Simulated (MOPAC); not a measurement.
# C4H4N2 (pyrimidine) at MNDO

What is the adiabatic ionisation energy of C4H4N2 (pyrimidine) at MNDO? 

Program for the calculation: MOPAC 23.2.5.

6 further runs of the same task are left out: 6 set aside as unsound or not needed.

**What was measured.**

CRC Handbook of Chemistry and Physics quotes, for the gas at 298.15 K: heat of formation 46.8 kcal/mol.

The runs below are set against these values where they give the same quantity.

**1. The structure to begin with**

C4H4N2: 10 atoms, total charge 0, spin state singlet. As SMILES, `c1cncnc1`. All atoms were displaced at random from a relaxed shape. The run starts from this shape.

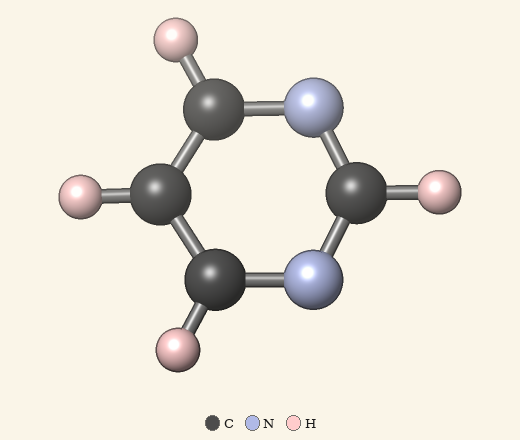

Viewed from a chosen angle; carbon dark grey, nitrogen light blue, hydrogen pink.

**2. A geometry optimisation at MNDO**

run.mop reads:

```
MNDO GNORM=0.05 CYCLES=300 BONDS MULLIK DISP AUX(PRECISION=6) T=10M THREADS=1

c1cncnc1
C      0.700746    -0.367832    -0.808044
C     -0.135084    -1.224652    -0.144947
N     -0.982104    -0.810159     0.800675
C     -0.948714     0.481119     1.060087
N     -0.190994     1.405944     0.491398
C      0.648892     0.975814    -0.420088
H      1.390917    -0.685634    -1.562480
H     -0.135110    -2.289326    -0.388918
H     -1.652334     0.833086     1.841782
H      1.299918     1.715792    -0.887583
```

Command:

```sh
$ mopac run.mop
```

run.out:

```text
MOPAC v23.2.5
MNDO CALCULATION RESULTS
[...]
 *  GNORM      - EXIT WHEN GRADIENT NORM DROPS BELOW 0.050
[...]
           Empirical Formula: C4 H4 N2  =    10 atoms
      MOLECULAR POINT GROUP   :   Cs
[...]
 CYCLE:     1 TIME:   0.008 TIME LEFT: 10.00M  GRAD.:   157.062 HEAT:  41.83177
[...]
 CYCLE:    30 TIME:   0.008 TIME LEFT: 10.00M  GRAD.:     0.019 HEAT:  34.89636
[...]
     SCF FIELD WAS ACHIEVED
[...]
                              SUM =         34.89636 KCAL/MOL = FINAL HEAT OF FORMATION
          TOTAL ENERGY            =       -981.72636 EV
          ELECTRONIC ENERGY       =      -3434.09238 EV
          CORE-CORE REPULSION     =       2452.36602 EV
          COSMO AREA              =        112.05 SQUARE ANGSTROMS
          COSMO VOLUME            =         99.52 CUBIC ANGSTROMS
          GRADIENT NORM           =          0.01933          =       0.00611 PER ATOM
          IONIZATION POTENTIAL    =         10.376441 EV
          HOMO LUMO ENERGIES (EV) =        -10.376 -0.304
          NO. OF FILLED LEVELS    =         15
          MOLECULAR WEIGHT        =         80.0890         POINT GROUP:  C2v
[...]
                             CARTESIAN COORDINATES
   1    C        0.729390022    -0.365935328    -0.820225406
   2    C       -0.136199202    -1.257127252    -0.154982533
   3    N       -0.990966755    -0.825791393     0.800620010
   4    C       -0.985956643     0.498460578     1.098091969
   5    N       -0.186344286     1.422356104     0.507075571
   6    C        0.668368970     0.992254267    -0.449048878
   7    H        1.416111397    -0.712189537    -1.589032586
   8    H       -0.155012433    -2.328163183    -0.380342929
   9    H       -1.680070927     0.848090625     1.873541751
  10    H        1.304365408     1.752215519    -0.914130255
           Empirical Formula: C4 H4 N2  =    10 atoms
[...]
              NET ATOMIC CHARGES AND DIPOLE CONTRIBUTIONS
  ATOM NO.   TYPE          CHARGE      No. of ELECS.   s-Pop       p-Pop
    1          C          -0.187789        4.1878     1.21790     2.96989
    2          C           0.100804        3.8992     1.22963     2.66957
    3          N          -0.271174        5.2712     1.72161     3.54956
    4          C           0.142432        3.8576     1.25065     2.60692
    5          N          -0.271165        5.2712     1.72160     3.54956
    6          C           0.100835        3.8992     1.22963     2.66953
    7          H           0.084928        0.9151     0.91507
    8          H           0.091017        0.9090     0.90898
    9          H           0.119096        0.8809     0.88090
   10          H           0.091015        0.9090     0.90898
 DIPOLE           X         Y         Z       TOTAL
 POINT-CHG.     0.578    -0.291    -0.647     0.915
 HYBRID         0.685    -0.345    -0.766     1.084
 SUM            1.263    -0.636    -1.413     1.999
[...]
 * JOB ENDED NORMALLY *
[...]
```

It took 0.12 s on 1 thread of Arm Neoverse N1, shared host.

Step by step:

```tsv
step	energy from the first frame kept (eV)	largest force (eV/Å)
0	0.0000	4.1130
2	-0.2526	1.2744
4	-0.2915	0.7152
6	-0.2976	0.3442
8	-0.2993	0.2016
10	-0.2997	0.2009
12	-0.3004	0.0372
14	-0.3005	0.0672
16	-0.3006	0.0292
18	-0.3007	0.0123
20	-0.3007	0.0069
22	-0.3007	0.0040
24	-0.3007	0.0040
26	-0.3007	0.0036
28	-0.3007	0.0014
29	-0.3007	0.0004
```

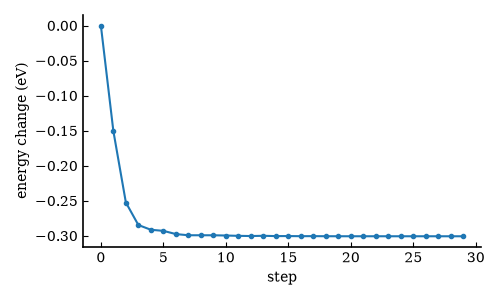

Energy along the run.

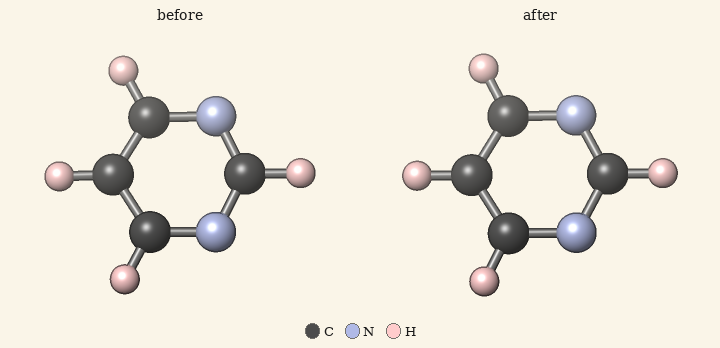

Before and after, at one scale.

After the run. Bond lengths: C1–C2 1.409 Å, C2–N3 1.353 Å, N3–C4 1.357 Å, C4–N5 1.357 Å, C1–C6 1.409 Å, N5–C6 1.353 Å, C1–H7 1.087 Å, C2–H8 1.095 Å, C4–H9 1.098 Å, C6–H10 1.095 Å. Some angles: C1–C2–N3 121.3°, C2–C1–C6 117.3°, C2–N3–C4 117.6°, N3–C4–N5 124.8°, C4–N5–C6 117.6°, C1–C6–N5 121.3°, C1–C2–H8 122.1°, N3–C2–H8 116.5°, C2–C1–H7 121.3°, C6–C1–H7 121.4°.

**3. The doublet cation: a structure relaxation at MNDO**

mol.mop reads:

```
MNDO DISP CHARGE=1 GNORM=0.05 CYCLES=300 DOUBLET AUX(PRECISION=6) T=10M THREADS=1
C4H4N2, MNDO

C      0.729390 1    -0.365935 1    -0.820225 1
C     -0.136199 1    -1.257127 1    -0.154983 1
N     -0.990967 1    -0.825791 1     0.800620 1
C     -0.985957 1     0.498461 1     1.098092 1
N     -0.186344 1     1.422356 1     0.507076 1
C      0.668369 1     0.992254 1    -0.449049 1
H      1.416111 1    -0.712190 1    -1.589033 1
H     -0.155012 1    -2.328163 1    -0.380343 1
H     -1.680071 1     0.848091 1     1.873542 1
H      1.304365 1     1.752216 1    -0.914130 1
```

Command:

```sh
$ mopac mol.mop
```

mol.out (excerpt; [...] marks lines left out):

```text
MOPAC v23.2.5
MNDO CALCULATION RESULTS
[...]
 *  GNORM      - EXIT WHEN GRADIENT NORM DROPS BELOW 0.050
[...]
           Empirical Formula: C4 H4 N2  =    10 atoms
      MOLECULAR POINT GROUP   :   C2v
[...]
 CYCLE:     1 TIME:   0.008 TIME LEFT: 10.00M  GRAD.:   172.586 HEAT:  265.1269
[...]
 CYCLE:    25 TIME:   0.000 TIME LEFT: 10.00M  GRAD.:     0.047 HEAT:  258.7378
[...]
     SCF FIELD WAS ACHIEVED
[...]
                              SUM =        258.73779 KCAL/MOL = FINAL HEAT OF FORMATION
          TOTAL ENERGY            =       -972.01968 EV
          ELECTRONIC ENERGY       =      -3399.69075 EV
          CORE-CORE REPULSION     =       2427.67107 EV
          COSMO AREA              =        112.96 SQUARE ANGSTROMS
          COSMO VOLUME            =        100.61 CUBIC ANGSTROMS
          GRADIENT NORM           =          0.04715          =       0.01491 PER ATOM
          IONIZATION POTENTIAL    =         16.491088 EV
          ALPHA SOMO LUMO (EV)    =        -16.558 -7.399
          BETA  SOMO LUMO (EV)    =        -16.491 -9.110
          NO. OF ALPHA ELECTRONS  =         15
          NO. OF BETA  ELECTRONS  =         14
          MOLECULAR WEIGHT        =         80.0890         POINT GROUP:  C2v
[...]
                             CARTESIAN COORDINATES
[...]
              NET ATOMIC CHARGES AND DIPOLE CONTRIBUTIONS
  ATOM NO.   TYPE          CHARGE      No. of ELECS.   s-Pop       p-Pop
    1          C           0.007111        3.9929     1.27923     2.71366
    2          C           0.216921        3.7831     1.26100     2.52208
    3          N          -0.253759        5.2538     1.72546     3.52830
    4          C           0.392517        3.6075     1.29376     2.31372
    5          N          -0.253718        5.2537     1.72546     3.52826
    6          C           0.216880        3.7831     1.26101     2.52211
    7          H           0.154225        0.8458     0.84577
    8          H           0.163809        0.8362     0.83619
    9          H           0.192192        0.8078     0.80781
   10          H           0.163822        0.8362     0.83618
 DIPOLE           X         Y         Z       TOTAL
 POINT-CHG.     1.230    -0.621    -1.381     1.951
 HYBRID         0.679    -0.343    -0.761     1.076
 SUM            1.910    -0.963    -2.142     3.027
[...]
                    (S**2)  =    0.769523
[...]
 * JOB ENDED NORMALLY *
[...]
```

Run time: 0.14 s. Hardware: 1 thread of Arm Neoverse N1, shared host.

The path in brief:

```tsv
step	energy from the first frame kept (eV)	largest force (eV/Å)
0	0.0000	3.9919
1	-0.0790	3.4667
2	-0.1509	2.8090
3	-0.2560	0.7413
4	-0.2685	0.7581
5	-0.2725	0.5290
6	-0.2754	0.1925
7	-0.2758	0.1876
8	-0.2764	0.1266
9	-0.2765	0.1109
10	-0.2768	0.0488
11	-0.2769	0.0622
12	-0.2769	0.0871
13	-0.2770	0.0296
14	-0.2770	0.0496
15	-0.2770	0.0356
16	-0.2770	0.0538
17	-0.2770	0.0075
18	-0.2770	0.0059
19	-0.2770	0.0091
20	-0.2771	0.0059
21	-0.2771	0.0034
22	-0.2771	0.0022
23	-0.2771	0.0018
24	-0.2771	0.0009
```

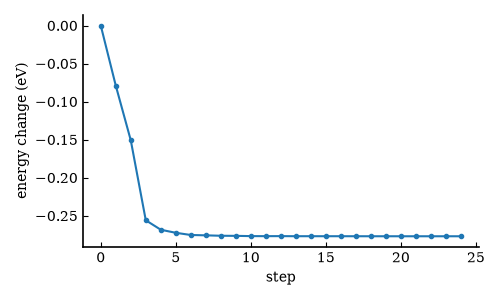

Energy along the run.

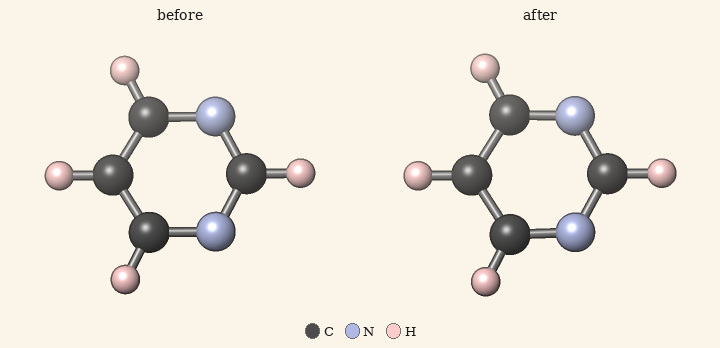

Before and after, at one scale.

After the run. Bond lengths: C1–C2 1.471 Å, C2–N3 1.327 Å, N3–C4 1.382 Å, C4–N5 1.382 Å, C1–C6 1.471 Å, N5–C6 1.327 Å, C1–H7 1.089 Å, C2–H8 1.099 Å, C4–H9 1.103 Å, C6–H10 1.100 Å. Some angles: C1–C2–N3 120.4°, C2–C1–C6 116.3°, C2–N3–C4 119.8°, N3–C4–N5 123.3°, C4–N5–C6 119.8°, C1–C6–N5 120.4°, C1–C2–H8 121.2°, N3–C2–H8 118.4°, C2–C1–H7 121.8°, C6–C1–H7 121.8°.

**4. Outcome**

At MNDO:

| quantity | value |
| --- | --- |
| run 1, MNDO: total energy at the end | -36.07778 Eh |
| run 1, MNDO: dipole moment | 2.00 D |
| run 1, MNDO: HOMO energy | -10.38 eV |
| run 1, MNDO: LUMO energy | -0.30 eV |
| run 1, MNDO: HOMO–LUMO gap | 10.07 eV |
| run 1, MNDO: heat of formation | 34.9 kcal/mol |
| doublet cation: total energy at the end | -35.72106 Eh |
| doublet cation: HOMO energy (over α and β) | -16.49 eV |
| doublet cation: LUMO energy (over α and β) | -9.11 eV |
| doublet cation: heat of formation | 258.7 kcal/mol |
| doublet cation: ⟨S²⟩ | 0.770 |
| adiabatic ionisation energy (to the doublet cation, no zero-point term) | 9.707 eV |

What this shows: The adiabatic ionisation energy (to the doublet cation, no zero-point term) is 9.71 eV (937 kJ/mol). The optimisation (run 1, MNDO) took 29 steps and changed the energy by -0.301 eV. The measured heat of formation at 298 K is 46.8 kcal/mol (CRC Handbook of Chemistry and Physics); the method is off by -11.9 kcal/mol. The optimisation (doublet cation) took 24 steps and changed the energy by -0.277 eV.
